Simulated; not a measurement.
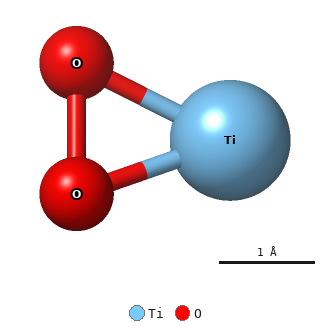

**Figure 1.** The structure (ball-and-stick view, seen at a tilt). Sticks mark near contacts.

Single-point calculation of TiO$_{2}$

The run: single-point calculation of TiO$_{2}$, multiplicity 3. Method and program: UKS HSE06 (plane-wave form)-D4/def2-TZVP.

The geometry comes from this level: r2SCAN-D4/def2-TZVP.

**Input**
```yaml
crystal:
  periodic: [false, false, false]
  atoms:
    - {symbol: Ti, position_ang: [0.255547, -1.072741, -0.145268]}
    - {symbol: O, position_ang: [-0.671314, 0.347774, 0.509189]}
    - {symbol: O, position_ang: [0.415767, 0.724967, -0.363921]}
basis:
  gaussian: {orbitals: def2-TZVP, initial_orbitals: start.molden}
magnetization: {spin_polarized: true, initial_magnetization: 2}
hamiltonian: {xc: hse06, dispersion: d4}
scf: {omitted_lower_state_checks: [starts]}
output: {orbitals: {seedname: orbitals}}
```

Run on 4 threads of Arm Neoverse V1, 95 GiB of memory available, shared host.

Launched with:
```bash
dft run in.yaml --threads 4 --pin off --events-out ev --progress --plain --max-ram 3916MiB
```

**Log**
```
Functional definition: HSE06
  name "HSE06"
  cite "Heyd, Scuseria & Ernzerhof, J. Chem. Phys. 118, 8207 (2003) doi:10.1063/1.1564060"
  cite "Krukau, Vydrov, Izmaylov & Scuseria, J. Chem. Phys. 125, 224106 (2006) doi:10.1063/1.2404663"
  cite "Heyd & Scuseria, J. Chem. Phys. 120, 7274 (2004) doi:10.1063/1.1668634"
  cite "Ernzerhof & Perdew, J. Chem. Phys. 109, 3313 (1998) doi:10.1063/1.476928"
  cite "Perdew, Burke & Ernzerhof, Phys. Rev. Lett. 77, 3865 (1996) doi:10.1103/PhysRevLett.77.3865"
  parent pbe
  parameter a = 0.25
  parameter omega = 0.11/bohr
  # The whole range is PBE's own exchange, as in plane waves. The composition of these papers is wPBEh.
  exchange = pbe_x - a*pbe_x_sr(omega) + a*exact_x_sr(omega)
  correlation = pbe_c
these checks for a lower state are left out or cut short: starts
768 factors; their error is unknown
57 factors; integrals over basis functions are off by at most 2.4e-6 eV
mean field evaluation 1: about -27197.6916 eV, gradient 2.7e-1 eV
mean field evaluation 2: about -27197.6918 eV, gradient 3.1e-4 eV
mean field evaluation 4: about -27197.8269 eV, gradient 7.0e-5 eV
mean field evaluation 8: about -27197.8269 eV, gradient 1.6e-5 eV
mean field -27197.82690667 eV, -999.5017034709 hartree, gradient 7.8e-6 eV, S^2 2.020184; 0 other end points of the search recorded, 0 dependent functions left out
reference -27197.82696083 eV, -999.5017054612 hartree; 20, 18 occupied and 87, 89 virtual orbitals, 768 factors
Total energy: -27197.86141452 eV, -999.5029716109 hartree
Checks for a lower state left out: starts
```

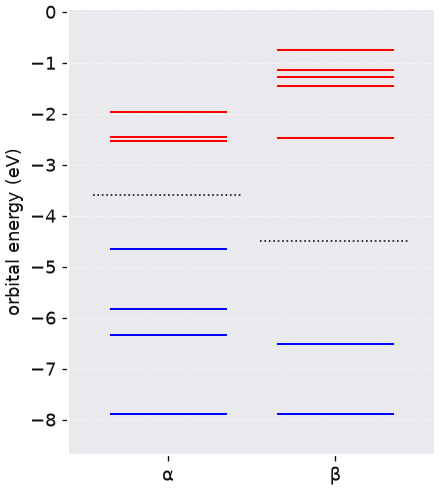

**Figure 2.** Orbital energies near the frontier for α and β spins; the dotted line parts filled from empty levels, and levels within 0.02 eV of each other stand side by side. α: highest filled −4.65 eV, lowest empty −2.54 eV, 2.11 eV apart; β: highest filled −6.51 eV, lowest empty −2.48 eV, 4.03 eV apart.

**Results in brief**

- outcome: converged
- total energy: −27197.8614 eV
- mean-field energy: −27197.8270 eV
- dispersion energy: −0.0345 eV
- ⟨S²⟩: 2.020
- SCF solution under orbital rotations: stable
- HOMO (either spin): −4.65 eV
- LUMO (either spin): −2.54 eV
- wall time: 4.1 s (CPU time 15 s)
- peak memory: 0.33 GiB
